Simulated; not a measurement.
# Mn$_{2}$As: geometry relaxation (part 1 of 3)

System: Mn$_{2}$As (P4/nmm, 12 atoms in the cell).
Method: DFT PBE, scalar-relativistic, plane waves, PAW, spin-polarised.

The structure derives from an entry of the Crystallography Open Database. Figures and captions count atoms from 1; the log counts them from 0 in places.

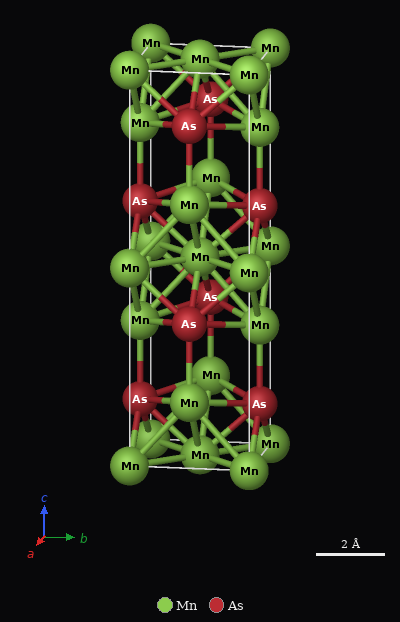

The structure as given in the input (ball-and-stick view of the cell of the calculation, seen slightly off an axis). Near neighbours in the crystal (not all of them lie inside the picture): Mn has 4 As at 2.44 Å and 8 Mn at 2.56 to 2.71 Å; Mn has 5 As at 2.40 to 2.59 Å and 4 Mn at 2.71 Å; As has 9 Mn at 2.40 to 2.59 Å.

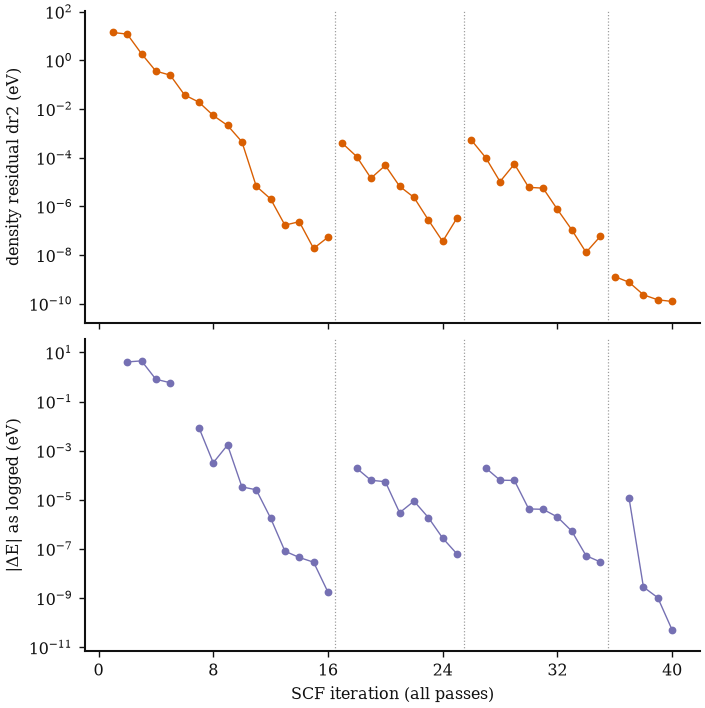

Convergence of the self-consistent field: density residual dr2 and size of the energy change against the SCF iteration. The dotted lines part the SCF passes of the relaxation: geometry steps, rejected trials and re-solves on a re-selected basis. The passes take 16, 9, 10 and 5 iterations.

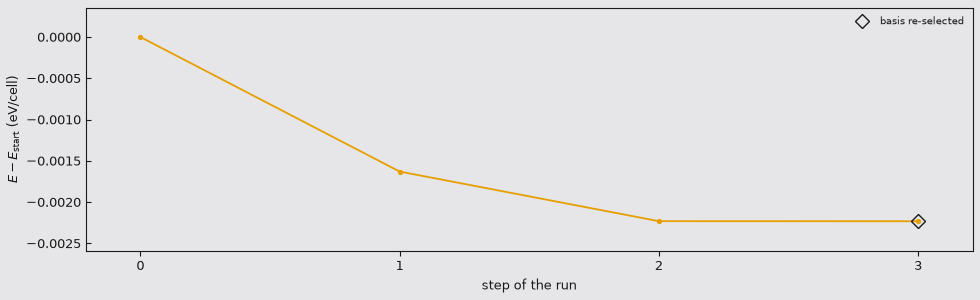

Progress of the relaxation, step by step (the first geometry is step 0 here and step 1 in the log). Over 2 geometry steps the energy falls by 2.2 meV per cell of the calculation. Largest force component: 0.11 eV/Å at the start, 0.0018 eV/Å at the end. Pressure: 5.08 GPa at the start and 4.85 GPa at the end. The largest moves relative to the cell, 0.009 Å, are those of As5, As6, As11 and As12. By element the largest moves are As 0.009 Å, Mn 0.001 Å. Among the contacts that change: As6–Mn7 2.444 → 2.451 Å, Mn10–As12 2.400 → 2.395 Å. The space group stays P4/nmm (No. 129). A last SCF at the same geometry on a re-selected plane-wave basis shifts the energy by next to nothing (0.0 meV per cell of the calculation). (Atoms are counted from 1 in the order of the input.)

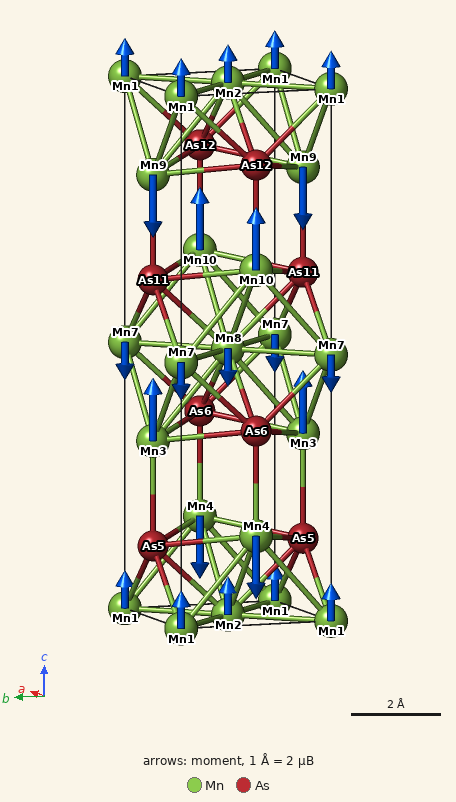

Magnetic moments of the sites as blue arrows (ball-and-stick view of the cell of the calculation, seen at an oblique angle; atoms are numbered from 1 in the order of the input); small moments hardly show. The run is collinear, so the axis drawn is arbitrary. Site moments: Mn4, Mn9 (−2.89 μB); Mn3, Mn10 (2.89 μB); Mn1, Mn2 (1.75 μB); Mn7, Mn8 (−1.75 μB). They are counted near the atoms and needn't add up to the moment of the cell.

These pictures come from the run below.

## The input
```yaml
crystal:
  lattice:
    - [3.6220605227, 0.0, 0.0]
    - [0.0, 3.6220605227, 0.0]
    - [0.0, 0.0, 12.1128623051]
  atoms:
    - { symbol: Mn, position: [0.0, 0.0, 0.0], spin: 1.96 }
    - { symbol: Mn, position: [0.5, 0.5, 0.0], spin: 1.96 }
    - { symbol: Mn, position: [0.5, 0.0, 0.3336686421], spin: 3.3 }
    - { symbol: Mn, position: [0.0, 0.5, 0.1663313338], spin: -3.3 }
    - { symbol: As, position: [0.5, 0.0, 0.1355171546] }
    - { symbol: As, position: [0.0, 0.5, 0.3644827347] }
    - { symbol: Mn, position: [0.0, 0.0, 0.5], spin: -1.96 }
    - { symbol: Mn, position: [0.5, 0.5, 0.5], spin: -1.96 }
    - { symbol: Mn, position: [0.5, 0.0, 0.8336686662], spin: -3.3 }
    - { symbol: Mn, position: [0.0, 0.5, 0.6663313579], spin: 3.3 }
    - { symbol: As, position: [0.5, 0.0, 0.6355172653] }
    - { symbol: As, position: [0.0, 0.5, 0.8644828454] }
basis:
  ecutwfc: 420
  ecutrho_ratio: 4
kpoints:
  mp_grid: { grid: [12, 12, 4] }
hamiltonian:
  xc: pbe
scf:
  occupations: { method: gaussian, width: 0.05 }
output:
  forces: true
  stress: true
  eigenvalues: true
  populations: true
magnetization:
  spin_polarized: true
relax:
  f_tol: 0.01
  max_steps: 40
  cell: { stress_tol: 0.1, fix: [volume] }
```

Launch command:
```bash
dft run input.yaml --threads 4 --pin off --max-ram 10240MiB --backend cpu --events-out ev --progress --plain --runs-dir out
```

## The program's output
```
Engine: dft, x86_64-unknown-linux-gnu
Pseudopotentials: kind: paw
Pseudopotential: Mn, paw, valence charge 15, recommended cutoff 420 eV (normal), Mn.paw
Pseudopotential: As, paw, valence charge 15, recommended cutoff 420 eV (normal), As.paw
Functional definition: PBE
  parameter kappa = 0.804
  parameter beta = 0.06672455060314922
  exchange = pbe_x(kappa = kappa, mu = beta*pi^2/3)
  correlation = pbe_c(beta = beta)
Crystal: 12 atoms, lattice volume = 158.913 Å³
Basis set: ecut = 420 eV, 3081 PW (Γ), exchange–correlation on 50×50×162 points (8 copies of the dense FFT grid, shifted against one another)
Bands: 121, of which v1, the nominal top of the filled ones, is band 90 counted from 1 (89 counted from 0)
Symmetry: 16 space group operations
Space group: P4/nmm (ITA 129), of the structure as read, at distance tolerance 5.4e-5 Å
Magnetic group: BNS 129.420 (UNI 1080), of the structure as read, at distance tolerance 5.4e-5 Å
k-points: 84 of 576
Non-local potential: Mn, projectors of the file, l = 0: 3, l = 1: 2, l = 2: 3, l = 3: 1
Non-local potential: As, projectors of the file, l = 0: 2, l = 1: 2, l = 2: 3, l = 3: 1
PAW form: soft (Blöchl's): semilocal exchange-correlation on the pseudo side does not see the compensation charge
PAW one-centre angular grid: Mn, 590 points (default); XC on 64 Gauss nodes
PAW one-centre angular grid: As, 590 points (default); XC on 64 Gauss nodes
Initial density: superposition of atomic densities (chi_scale 0.1, normalization cell, long waves kept (reshape's long-wave potential 0.05 eV rms))
Starting moments: Σ|m| = 21.04 μB on 8 of 12 sites
Starting magnetic order: antiferromagnet; a translation exchanges its spin sublattices: spin-degenerate at every k-point
Initial wavefunctions: pseudopotential atomic-orbital guess
Functional: x = pbe(κ = 0.804, μ = 0.2195149727645171), c = pbe(β = 0.06672455060314922)
the translation (0, 0, 0.5) carries every atom to within crystal.symmetry.tolerance of an atom of its element with the starting moment reversed, but both spin channels are solved: the dense FFT box has an odd point count along it
SCF iter   1: F=—  HF=-50609.062438 eV  |F-HF|=—  |Δ(HF+E_count)|=         —  Δρ=3.26e-2 (↑3.26e-2 ↓3.26e-2)  dr2=1.40e1  dr2_m=4.75e-1  M=0.000 μB ∫|m|=20.782 μB  β_m=0.30  ethr=3.10e-3  ⟨swp⟩=4.1  Hψ=62599  notcnv=0  defer=666
Mixer restart at iter 1: flushing history
preconditioner: auto → Kerker (q_TF=auto, 2.786 Å⁻¹)  [metal: Δε(μ)=0.007 eV  Ē_g=7.532 eV  σ=0.050 eV  W_gap=0.08  n_scr=66 (ndim 8)  ℏωp=25.7 eV  f_vac=0.000  D(μ)=9.37/eV (n_scr^D=92)]
spin=Collinear: Kerker preconditioning applied to the charge; magnetization (m = ρ↑ − ρ↓) channel mixes plain (no charge-response kernel on spin).
SCF iter   2: F=—  HF=-50613.143614 eV  |F-HF|=—  |Δ(HF+E_count)|=    4.08e0  Δρ=2.63e-2 (↑2.63e-2 ↓2.63e-2)  dr2=1.20e1  dr2_m=2.39e-1  M=0.000 μB ∫|m|=20.766 μB  β_m=0.57  ethr=3.10e-3  ⟨swp⟩=2.0  Hψ=24724  notcnv=0  defer=3912
SCF iter   3: F=—  HF=-50617.642988 eV  |F-HF|=—  |Δ(HF+E_count)|=    4.50e0  Δρ=1.45e-2 (↑1.45e-2 ↓1.45e-2)  dr2=1.87e0  dr2_m=3.60e-2  M=-0.000 μB ∫|m|=20.571 μB  β_m=0.60  ethr=3.10e-3  ⟨swp⟩=3.1  Hψ=33324  notcnv=0  defer=3910
SCF iter   4: F=—  HF=-50616.839285 eV  |F-HF|=—  |Δ(HF+E_count)|=   8.04e-1  Δρ=6.99e-3 (↑6.99e-3 ↓6.99e-3)  dr2=3.62e-1  dr2_m=2.83e-2  M=-0.000 μB ∫|m|=20.509 μB  β_m=0.68  ethr=1.04e-3  ⟨swp⟩=3.0  Hψ=30301  notcnv=0  defer=3862
SCF iter   5: F=—  HF=-50617.419854 eV  |F-HF|=—  |Δ(HF+E_count)|=   5.81e-1  Δρ=6.27e-3 (↑6.27e-3 ↓6.27e-3)  dr2=2.47e-1  dr2_m=1.33e-3  M=-0.000 μB ∫|m|=20.477 μB  β_m=0.83  ethr=2.01e-4  ⟨swp⟩=3.0  Hψ=26952  notcnv=0  defer=3862
SCF iter   6: F=—  HF=-50617.508264 eV  |F-HF|=—  |Δ(HF+E_count)|=         —  Δρ=4.63e-3 (↑4.63e-3 ↓4.63e-3)  dr2=3.80e-2  dr2_m=2.31e-2  M=-0.000 μB ∫|m|=20.348 μB  β_m=0.83  ethr=1.37e-4  ⟨swp⟩=3.1  Hψ=33064  notcnv=0  defer=3862
SCF iter   7: F=—  HF=-50617.499529 eV  |F-HF|=—  |Δ(HF+E_count)|=   8.73e-3  Δρ=2.39e-3 (↑2.39e-3 ↓2.39e-3)  dr2=1.92e-2  dr2_m=3.57e-3  M=-0.000 μB ∫|m|=20.399 μB  β_m=0.91  ethr=2.11e-5  ⟨swp⟩=2.3  Hψ=37467  notcnv=0  defer=3800
SCF iter   8: F=—  HF=-50617.499850 eV  |F-HF|=—  |Δ(HF+E_count)|=   3.22e-4  Δρ=1.43e-3 (↑1.43e-3 ↓1.43e-3)  dr2=5.44e-3  dr2_m=1.22e-3  M=-0.000 μB ∫|m|=20.374 μB  β_m=0.76  ethr=1.07e-5  ⟨swp⟩=2.0  Hψ=25824  notcnv=0  defer=3804
SCF iter   9: F=—  HF=-50617.498161 eV  |F-HF|=—  |Δ(HF+E_count)|=   1.69e-3  Δρ=5.52e-4 (↑5.52e-4 ↓5.52e-4)  dr2=2.12e-3  dr2_m=2.92e-5  M=-0.000 μB ∫|m|=20.397 μB  β_m=0.72  ethr=3.02e-6  ⟨swp⟩=2.8  Hψ=34527  notcnv=0  defer=3804
SCF iter  10: F=—  HF=-50617.498127 eV  |F-HF|=—  |Δ(HF+E_count)|=   3.36e-5  Δρ=2.45e-4 (↑2.45e-4 ↓2.45e-4)  dr2=4.52e-4  dr2_m=1.02e-5  M=-0.000 μB ∫|m|=20.400 μB  β_m=0.86  ethr=1.18e-6  ⟨swp⟩=1.4  Hψ=20684  notcnv=0  defer=3804
SCF iter  11: F=—  HF=-50617.498153 eV  |F-HF|=—  |Δ(HF+E_count)|=   2.55e-5  Δρ=3.13e-5 (↑3.06e-5 ↓3.13e-5)  dr2=6.74e-6  dr2_m=3.53e-7  M=-0.000 μB ∫|m|=20.398 μB  β_m=0.93  ethr=2.51e-7  ⟨swp⟩=2.0  Hψ=23900  notcnv=0  defer=3804
SCF iter  12: F=—  HF=-50617.498154 eV  |F-HF|=—  |Δ(HF+E_count)|=   1.81e-6  Δρ=1.98e-5 (↑1.97e-5 ↓1.98e-5)  dr2=2.03e-6  dr2_m=2.20e-8  M=-0.000 μB ∫|m|=20.398 μB  β_m=0.97  ethr=3.75e-9  ⟨swp⟩=2.0  Hψ=26107  notcnv=0  defer=3804
SCF iter  13: F=—  HF=-50617.498154 eV  |F-HF|=—  |Δ(HF+E_count)|=   8.14e-8  Δρ=6.08e-6 (↑6.08e-6 ↓4.06e-6)  dr2=1.70e-7  dr2_m=1.40e-8  M=-0.000 μB ∫|m|=20.397 μB  β_m=0.98  ethr=1.13e-9  ⟨swp⟩=2.0  Hψ=24810  notcnv=0  defer=3804
SCF iter  14: F=—  HF=-50617.498154 eV  |F-HF|=—  |Δ(HF+E_count)|=   4.49e-8  Δρ=7.34e-6 (↑7.34e-6 ↓5.15e-6)  dr2=2.35e-7  dr2_m=4.37e-9  M=0.000 μB ∫|m|=20.397 μB  β_m=0.98  ethr=9.45e-11  ⟨swp⟩=2.0  Hψ=33407  notcnv=0  defer=3804
SCF iter  15: F=—  HF=-50617.498154 eV  |F-HF|=—  |Δ(HF+E_count)|=   2.89e-8  Δρ=2.42e-6 (↑1.34e-6 ↓2.42e-6)  dr2=1.87e-8  dr2_m=6.73e-10  M=-0.000 μB ∫|m|=20.397 μB  β_m=0.79  ethr=9.45e-11  ⟨swp⟩=2.0  Hψ=32600  notcnv=0  defer=3804
SCF iter  16: F=-50617.498154 eV  HF=-50617.498154 eV  |F-HF|=5.15e-8  |Δ(HF+E_count)|=   1.75e-9  Δρ=2.39e-6 (↑2.06e-6 ↓2.39e-6)  dr2=5.40e-8  dr2_m=3.80e-10  M=0.000 μB ∫|m|=20.397 μB  ethr=1.04e-11  ⟨swp⟩=8.1  Hψ=97945  notcnv=0
SCF 1 converged in 16 iterations: F = -50617.498154 eV  dr2 = 5.40e-8
  greatest PAW one-centre occupation: 1.002 electrons in one spin orbital (limit 2), on the Mn atom at site 8 (counted from 0), in its partial waves of l = 1
relax step   1: F+E_penalty+E_count = -50617.49815437 eV  Δ(F+E_penalty+E_count) = +0.000e0 eV  max|allowed force component| = 1.097e-1 eV/Å  Δτ_max = 0.0000 Å  P = +5.076 GPa  Ω = 158.913 Å³  fix = [volume]  reactions: volume +5.076 GPa  (16 SCF iters, dr2 threshold 1.00e-7 eV, accepted)
Initial density: handed on by an earlier stage of this run
Starting moments: Σ|m| = 21.04 μB on 8 of 12 sites; this step starts from the density that it was given
Initial wavefunctions: those handed on with the density
the translation (0, 0, 0.5) carries every atom to within crystal.symmetry.tolerance of an atom of its element with the starting moment reversed, but both spin channels are solved: the dense FFT box has an odd point count along it
iter 1 solved again at ethr=2.14e-7 eV; its pass at ethr=3.10e-3 eV (dr2=3.86e-4 eV) is discarded
```

Run time: a run of the PBE fixed-volume relaxation behind this (12 atoms in its input) took 5.7 min of wall time on 4 threads of AMD EPYC 7R43 (Zen 3), with a peak memory of 2.6 GiB. The host was shared with other jobs. The program was a development build.
